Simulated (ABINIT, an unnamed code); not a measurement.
# Pt: heat capacity C_V against temperature, fitted and tested on a withheld row

System: Pt, 1 Pt in the cell, space group Fm-3m. Cell as run: a = 2.807, b = 2.807, c = 2.807 Å, angles 60.0, 60.0, 60.0°, 1 atoms.

Method: DFT PBE, scalar-relativistic, plane waves, PseudoDojo norm-conserving pseudopotentials (ABINIT 10.8.3). Settings shared by all rows: cutoff 38 Ha, 12×12×12 k-mesh, nonlocal form Legendre, Gaussian occupations, smearing width 0.01 Ha, 4×4×4 q-mesh, DOS mesh 20×20×20. The base run prints -0.78 GPa, mostly the error of a finite basis; the relaxation, with a smoothed and higher cutoff, had brought the cell to rest. λ is 0.54 by tetrahedra on the dense mesh and 0.56 by the unnamed code's sums without a broadening; neither is converged in the meshes. These are harmonic frequencies at zero temperature: anharmonic shifts and linewidths and thermal expansion are left out. Spin-orbit coupling is left out, which can matter for the heavy elements here. The cutoff lies under the value recommended for these files.

Harmonic thermodynamic functions per atom, summed over the density of states scaled to three modes an atom; melting is ignored.

Results; the value marked ? is withheld:

| temperature (K) | heat capacity C_V (J/mol-atom/K) |
| --- | --- |
| 0 | 0.00 |
| 50 | 11.64 |
| 100 | 19.87 |
| 200 | 23.49 |
| 300 | ? |
| 400 | 24.57 |
| 500 | 24.70 |
| 600 | 24.78 |
| 700 | 24.82 |
| 800 | 24.85 |
| 900 | 24.87 |
| 1000 | 24.88 |

Fit the rows given and predict the heat capacity C_V at temperature = 300 K.

**Law.** At high temperature the harmonic heat capacity approaches 3R as C_V = 3R (1 − Θ²/20T² + b/T⁴), a parabola in 1/T², with Θ the second-moment Debye temperature. Only rows above 0.85 × 3R are used. In symbols, C_V = c0 + c1 w + c2 w², w = 10⁴/T², with heat capacity C_V in J/mol-atom/K.

**Fit.** Least squares on 8 rows gives c0 = 24.9431, c1 = -6.0307 and c2 = 0.87365.

| temperature (K) | w | computed | fit | computed − fit |
| --- | --- | --- | --- | --- |
| 200 | 0.25 | 23.49 | 23.490 | 0.000 |
| 400 | 0.0625 | 24.57 | 24.570 | 0.000 |
| 500 | 0.04 | 24.70 | 24.703 | -0.003 |
| 600 | 0.027778 | 24.78 | 24.776 | 0.004 |
| 700 | 0.020408 | 24.82 | 24.820 | 0.000 |
| 800 | 0.015625 | 24.85 | 24.849 | 0.001 |
| 900 | 0.012346 | 24.87 | 24.869 | 0.001 |
| 1000 | 0.01 | 24.88 | 24.883 | -0.003 |

The intercept, 24.94, stands against 3R = 24.94 J/(mol K). From the linear term, Θ = √(−20 × 10⁴ c1 / c0) = 220 K.

**Prediction.** At temperature = 300 K, w = 0.11111, so the law predicts 24.284 J/mol-atom/K. The computed value is 24.28 J/mol-atom/K, within one unit of its last digit of the prediction. The row lies between fitted rows, so this is an interpolation. The miss is of the size of the rounding of the printed values.

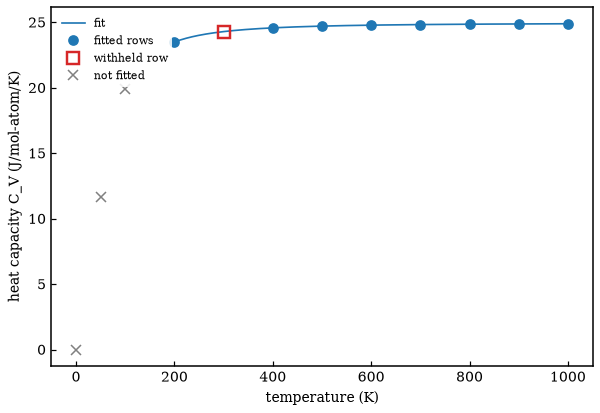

The rows, the fitted law and the withheld row.

Wall times in the study that this comes from, which may hold more runs than are used here (ABINIT, PBE, Pt, 1 atom, k-mesh 12×12×12, cutoff 38 Ha), on shared hosts:

| run | q-mesh | hardware | wall time |
| --- | --- | --- | --- |
| single point | – | 8 MPI ranks of Intel Xeon 6975P-C (Granite Rapids) | 7.9 s |
| phonons by linear response | 4×4×4 | 8 MPI ranks of Intel Xeon 6975P-C (Granite Rapids) | 27 min |
| phonon density of states | 4×4×4 | 1 thread of Intel Xeon 6975P-C (Granite Rapids) | 0.72 s |

Each time is that of one step. Some steps read the files of earlier runs, which need not all be listed here.

[Hosts, paths, dates, database ids (printed as entryN), source tags and the programs' standing remarks are cut or masked in the printed files.]
